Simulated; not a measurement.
**Single-point calculation, with input and output: YbY$_{3}$V$_{4}$O$_{16}$ (charge −1) (part 1 of 4)**

YbY$_{3}$V$_{4}$O$_{16}$ (defect cell, 24 atoms in the cell, total charge −1), computed with DFT PBEsol, scalar-relativistic, plane waves, PAW, spin-polarised.

The structure derives from a Materials Project entry. It belongs to a series of runs on one base structure; here: search for the state of the open shells. Figures and captions count atoms from 1; the log counts them from 0 in places.

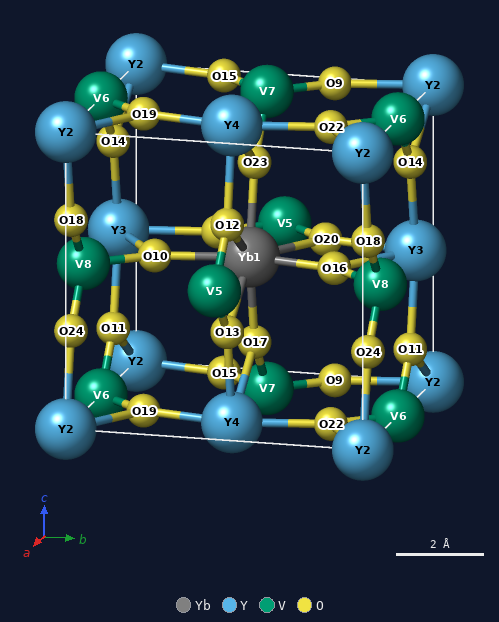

The structure as given in the input (ball-and-stick view of the cell of the calculation, seen slightly off an axis; atoms are numbered from 1 in the order of the input).

### The input
```yaml
crystal:
  lattice:
    - [0.0, 0.0, 6.2393508264]
    - [7.1082148003, 0.0, 0.0]
    - [0.0, 7.1082148003, 0.0]
  atoms:
    - { symbol: Yb, position: [0.5008491396, 0.5004484722, 0.5000907137], spin: 1.0 }
    - { symbol: "Y", position: [0.0008608724, 0.0003254437, 6.57575e-05] }
    - { symbol: "Y", position: [0.2510771744, 1.000467099, 0.5000606085] }
    - { symbol: "Y", position: [0.7506399426, 0.5003289604, 7.82495e-05] }
    - { symbol: V, position: [0.0008506542, 0.5004810963, 0.5000842943] }
    - { symbol: V, position: [0.5008579277, 0.0003265976, 6.29658e-05] }
    - { symbol: V, position: [0.2507880606, 0.50031878, 1.0000835752] }
    - { symbol: V, position: [0.7509238127, 0.0004592224, 0.5000618507] }
    - { symbol: O, position: [0.0749406953, 0.6870824486, 5.54042e-05] }
    - { symbol: O, position: [0.5727705645, 0.1978753613, 0.5000303662] }
    - { symbol: O, position: [0.3265262861, 0.0003013592, 0.1846502759] }
    - { symbol: O, position: [0.8170270971, 0.5004505998, 0.681163846] }
    - { symbol: O, position: [0.8170273264, 0.5004940046, 0.3190087097] }
    - { symbol: O, position: [0.3265211688, 0.0003641142, 0.8154787623] }
    - { symbol: O, position: [0.0748836311, 0.3135887082, 0.0001119874] }
    - { symbol: O, position: [0.5728929415, 0.8029838179, 0.5000916103] }
    - { symbol: O, position: [0.4288711556, 0.5003508069, 0.1975287057] }
    - { symbol: O, position: [0.9267792725, 0.0004968129, 0.6868175196] }
    - { symbol: O, position: [0.6751567334, 0.1849272351, 0.0001033223] }
    - { symbol: O, position: [0.1847213137, 0.6815392299, 0.50010472] }
    - { symbol: O, position: [0.1846331071, 0.3193772767, 0.5000607884] }
    - { symbol: O, position: [0.6752162812, 0.8157538712, 3.93436e-05] }
    - { symbol: O, position: [0.4288795869, 0.5002929958, 0.8026395362] }
    - { symbol: O, position: [0.9268007547, 0.0004340344, 0.313319501] }
  host:
    lattice:
      - [-3.5541074002, 3.5541074002, 3.1196754132]
      - [3.5541074002, -3.5541074002, 3.1196754132]
      - [3.5541074002, 3.5541074002, -3.1196754132]
    atoms:
      - { symbol: "Y", position: [0.0, 0.0, 0.0] }
      - { symbol: "Y", position: [0.75, 0.25, 0.5] }
      - { symbol: V, position: [0.5, 0.5, 0.0] }
      - { symbol: V, position: [0.25, 0.75, 0.5] }
      - { symbol: O, position: [0.0751923972, 0.7598172647, 0.6846248674] }
      - { symbol: O, position: [0.5098172647, 0.3251923972, 0.1846248674] }
      - { symbol: O, position: [0.1405675298, 0.3251923972, 0.8153751326] }
      - { symbol: O, position: [0.0751923972, 0.3905675298, 0.3153751326] }
      - { symbol: O, position: [0.6094324702, 0.9248076028, 0.6846248674] }
      - { symbol: O, position: [0.6748076028, 0.8594324702, 0.1846248674] }
      - { symbol: O, position: [0.6748076028, 0.4901827353, 0.8153751326] }
      - { symbol: O, position: [0.2401827353, 0.9248076028, 0.3153751326] }
total_charge: -1
basis:
  ecutwfc: 420
  xc_grid: 2
kpoints:
  mp_grid: { grid: [1, 1, 1], shift: [0.0, 0.0, 0.0] }
hamiltonian:
  xc: pbesol
scf:
  occupations: { method: gaussian, width: 0.02 }
output:
  forces: true
  stress: false
  eigenvalues: true
  populations: true
  hubbard: { sites: [{ species: Yb, l: f }] }
magnetization:
  spin_polarized: true
```

Run as:
```bash
dft run input.yaml --threads 8 --pin off --max-ram 14336MiB --backend cpu --events-out ev --progress --plain --runs-dir out
```

### The program's output
```
Warning: where an SCF of this run starts from atoms to list the orders of its open shells, Yb (site 0, from 0) starts with 0.44 μB on its 4f shell and 0.44 μB on its 5d shell, in the place of the 1.00 μB that the deck gives it: its open shells can hold no more by Hund's first rule. To start from spheres of the given moment, type scf.initial_density.shell_occupations: []
Yb: projections on atomic orbitals take those of the free atom [Kr 4d10] 4f14 5s2 5p6 5d0 6s2, of charge +0.00 (hamiltonian.pseudopotentials.projection_atoms); the dataset's partial waves leave at most 1.5e-4 of an orbital's norm unspanned inside its sphere
Engine: dft, aarch64-unknown-linux-gnu
Pseudopotentials: kind: paw
Pseudopotential: Yb, paw, valence charge 24, recommended cutoff 420 eV (normal), Yb.paw
Pseudopotential: Y, paw, valence charge 11, recommended cutoff 420 eV (normal), Y.paw
Pseudopotential: V, paw, valence charge 13, recommended cutoff 420 eV (normal), V.paw
Pseudopotential: O, paw, valence charge 6, recommended cutoff 420 eV (normal), O.paw
Functional definition: PBEsol
  exchange = pbesol_x
  correlation = pbesol_c
Crystal: 24 atoms, lattice volume = 315.254 Å³
Basis set: ecut = 420 eV, 6121 PW (Γ), exchange–correlation on 90×96×96 points (8 copies of the dense FFT grid, shifted against one another)
Bands: 128, of which v1, the nominal top of the filled ones, is band 103 counted from 1 (102 counted from 0)
Symmetry: 1 space group operations
Space group: P1 (ITA 1), of the structure as read, at distance tolerance 6.8e-5 Å
Magnetic group: BNS 1.1 (UNI 1), of the structure as read, at distance tolerance 6.8e-5 Å
k-points: 1
Non-local potential: Yb, projectors of the file, l = 0: 3, l = 1: 2, l = 2: 2, l = 3: 3
Non-local potential: Y, projectors of the file, l = 0: 3, l = 1: 2, l = 2: 2, l = 3: 1
Non-local potential: V, projectors of the file, l = 0: 3, l = 1: 2, l = 2: 3, l = 3: 1
Non-local potential: O, projectors of the file, l = 0: 2, l = 1: 2, l = 2: 1
PAW form: soft (Blöchl's): semilocal exchange-correlation on the pseudo side does not see the compensation charge
PAW frozen core: Yb, regenerated for the run's functional, and the local potential with it (the file was generated under x = pbe(κ = 0.804, μ = 0.2195149727645171), c = pbe(β = 0.06672455060314922))
PAW frozen core: Y, regenerated for the run's functional, and the local potential with it (the file was generated under x = pbe(κ = 0.804, μ = 0.2195149727645171), c = pbe(β = 0.06672455060314922))
PAW frozen core: V, regenerated for the run's functional, and the local potential with it (the file was generated under x = pbe(κ = 0.804, μ = 0.2195149727645171), c = pbe(β = 0.06672455060314922))
PAW frozen core: O, regenerated for the run's functional, and the local potential with it (the file was generated under x = pbe(κ = 0.804, μ = 0.2195149727645171), c = pbe(β = 0.06672455060314922))
PAW one-centre angular grid: Yb, 590 points (default); XC on 64 Gauss nodes
PAW one-centre angular grid: Y, 590 points (default); XC on 64 Gauss nodes
PAW one-centre angular grid: V, 590 points (default); XC on 64 Gauss nodes
PAW one-centre angular grid: O, 110 points (default); XC on 64 Gauss nodes
Initial density: superposition of atomic densities (chi_scale 0.1, normalization cell, long waves kept (reshape's long-wave potential 0.30 eV rms))
Starting moments: Σ|m| = 1 μB on 1 of 24 sites
Initial wavefunctions: pseudopotential atomic-orbital guess
Functional: x = pbesol(κ = 0.804, μ = 0.12345679012345678), c = pbesol(β = 0.046)
```

The PBEsol single point behind this (24 atoms in its input) needed 42 s of wall time on 8 threads of Arm Neoverse V1, with a peak memory of 0.71 GiB. The machine was shared with other jobs. The program was a development build.
